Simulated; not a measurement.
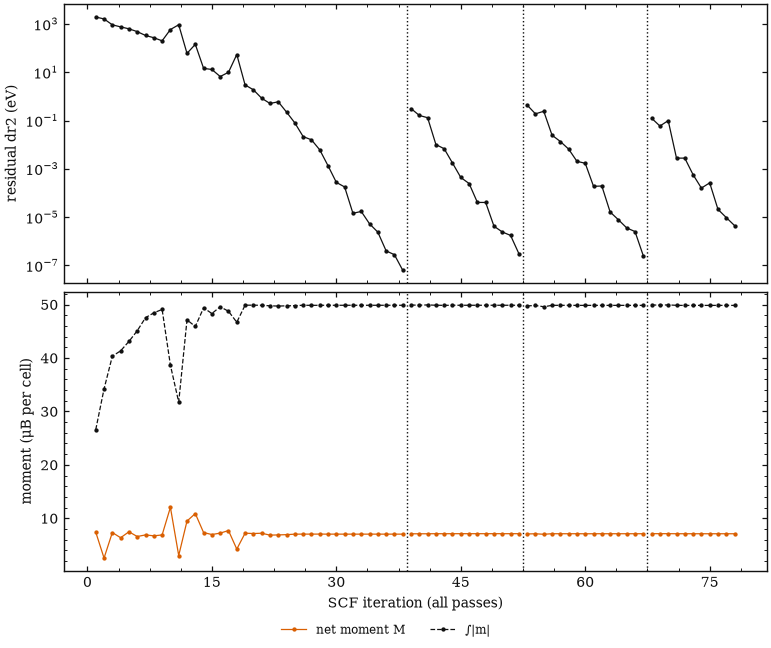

The plot shows the SCF iterations of a calculation: density residual dr2, magnetic moments. Each stretch between dotted lines is the SCF of one geometry step of a relaxation. dr2 is the charge part; the magnetisation has a residual of its own.

Program: an electronic-structure code.

```
crystal:
  lattice:
    - [-7.3749985165, 0.0, 0.0]
    - [-3.6874992583, 6.3869360682, -1.5e-09]
    - [-3.6874992583, 2.1289786877, -6.9942739179]
  atoms:
    - { symbol: C, position: [-0.0061474913, 0.5050949937, 0.500388003], spin: 0.12 }
    - { symbol: C, position: [-0.0053012842, 0.0069529023, 0.4983058723], spin: -0.12 }
    - { symbol: C, position: [0.4971577885, 0.5030124579, 0.4980695087], spin: 0.12 }
    - { symbol: C, position: [0.5022062062, 0.0018084428, 0.5004372596], spin: 0.12 }
    - { symbol: Cl, position: [0.4977937698, 0.0016148313, 0.9986479293] }
    - { symbol: Cl, position: [0.5024935142, 0.5040364267, 0.0003317266] }
    - { symbol: Cl, position: [0.0011635166, -0.0005355663, 1.0010584921] }
    - { symbol: Cl, position: [0.0028264564, 0.4997074748, 0.0043889724] }
    - { symbol: Bi, position: [0.2771536546, 0.7623637409, 0.6867963871] }
    - { symbol: Gd, position: [0.2696549655, 0.2688392544, 0.6908000773], spin: 7.0 }
    - { symbol: Gd, position: [0.7750546623, 0.7643492493, 0.6887066394], spin: -7.0 }
    - { symbol: Gd, position: [0.7670213851, 0.2759572603, 0.6883480691], spin: 7.0 }
    - { symbol: Gd, position: [0.728221288, 0.2373874133, 0.307757671], spin: -7.0 }
    - { symbol: Gd, position: [0.7278393817, 0.7305380222, 0.3083684285], spin: 7.0 }
    - { symbol: Gd, position: [0.2337751897, 0.2259652614, 0.3063946637], spin: -7.0 }
    - { symbol: Gd, position: [0.2251010962, 0.736653205, 0.3074491029], spin: 7.0 }
basis:
  ecutwfc: 420
kpoints:
  mp_grid: { grid: [6, 6, 4] }
hamiltonian:
  xc: pbe
scf:
  occupations: { method: gaussian, width: 0.05 }
  lower_state_search: "off"
output:
  forces: true
  stress: true
  eigenvalues: true
  populations: true
  write_density: true
  write_potential: true
  elf: true
  volumetric_format: npy
magnetization:
  spin_polarized: true
relax:
  adjacent_minimum: "off"
  f_tol: 0.03
  max_steps: 45
  cell: { stress_tol: 0.2 }
```

Run as:
```bash
dft run input.yaml --threads 8 --pin off --max-ram 14336MiB --backend cpu --events-out ev --progress --plain --runs-dir out
```

**How did this run end?**

It did not finish: the time limit cut it off after 78 iterations in all. There are 4 passes, of 38, 14, 15 and 11 iterations. In pass 4, the residual is still falling at the last step (down to 4 × 10⁻⁶). The program keeps the magnetisation out of the quasi-Newton mixer until iteration 15 and then restarts the mixer with it.

**How do the moments develop?**

The net moment goes from 7.4 to 7.1 μB per cell, with excursions between 2.6 and 12.0 on the way, though in an unconverged run this needn't be final.

Time and hardware: the PBE cell relaxation behind this (16 atoms in its input) was stopped at its time limit after 24 min of wall time on 8 threads of Arm Neoverse V1, with a peak memory of 5.4 GiB. The host was shared with other jobs. The program was a development build.
